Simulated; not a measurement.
**Si: density, localisation and related maps**

Input

```
crystal:
  lattice:
    - [0.0, 2.72185119, 2.72185119]
    - [2.72185119, 0.0, 2.72185119]
    - [2.72185119, 2.72185119, 0.0]
  atoms:
    - { symbol: Si, position: [0.75, 0.75, 0.75] }
    - { symbol: Si, position: [0.5, 0.5, 0.5] }
basis:
  ecutwfc: 420
kpoints:
  mp_grid: { grid: [8, 8, 8] }
hamiltonian:
  xc: pbe
scf:
  occupations: { method: gaussian, width: 0.02 }
output:
  forces: true
  stress: true
  eigenvalues: true
  write_density: true
  write_potential: true
  elf: true
  volumetric_format: npy
relax:
  adjacent_minimum: "off"
  f_tol: 0.005
  max_steps: 80
  cell: { stress_tol: 0.05 }
```

Launched as:

```sh
dft run input.yaml --threads 4 --pin off --max-ram 8192MiB --backend cpu --events-out ev --progress --plain --runs-dir out
```

Below, planes, directions and counts refer to the conventional cell (a = 5.47 Å, b = 5.47 Å, c = 5.47 Å, α = 90.00°, β = 90.00°, γ = 90.00°).

The fields are those of the relaxed geometry.

Space group Fd-3m; a structure from a database of computed crystals, not necessarily the ambient phase.

Computed with DFT PBE, scalar-relativistic, plane waves, PAW.

The density is the valence pseudo-density of a PAW calculation; it isn't the true density close to the nuclei.

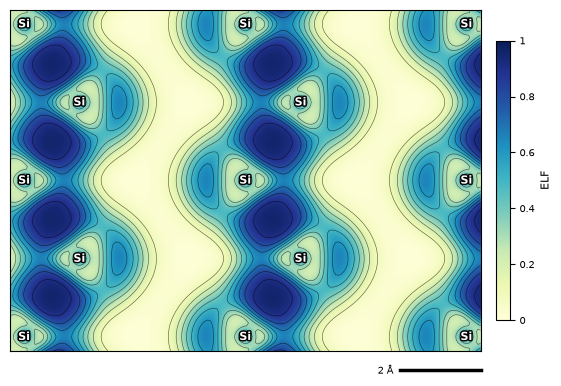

Figure 1. Electron localisation function on the (101) plane of the conventional cell.

### Read the bonding off the picture.

Atoms in the plane: Si.
Si–Si (2.37 Å): the ELF peaks at about 0.95 between the atoms: localised, covalent bonding.

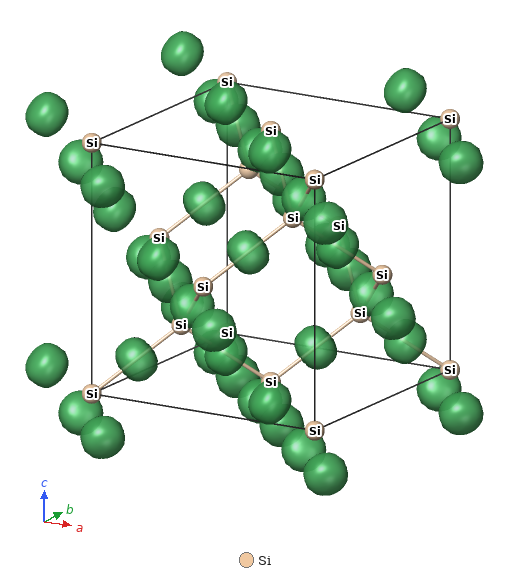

Figure 2. Isosurface of the electron localisation function at 0.9 (green), seen at an oblique angle. Core shells and regions of very low density are left out. Sticks mark near contacts.

### Where are the electrons localised?

The ELF exceeds this value in 16 regions between bonded Si–Si atoms (shared pairs), counted in one cell of 8 atoms. Any copies at cell faces, edges or corners count once.

### Does the calculation give a band gap?

It is gapped, with a Kohn–Sham gap of 0.65 eV on the k-point mesh, an upper bound to the gap of this method.

Cost: the PBE cell relaxation behind this (2 atoms in its input) took 11 s of wall time on 4 threads of Intel Xeon at 2.1 GHz (Emerald Rapids), with a peak memory of 0.32 GiB. The host was shared, so the time is rough. The program was a development build.
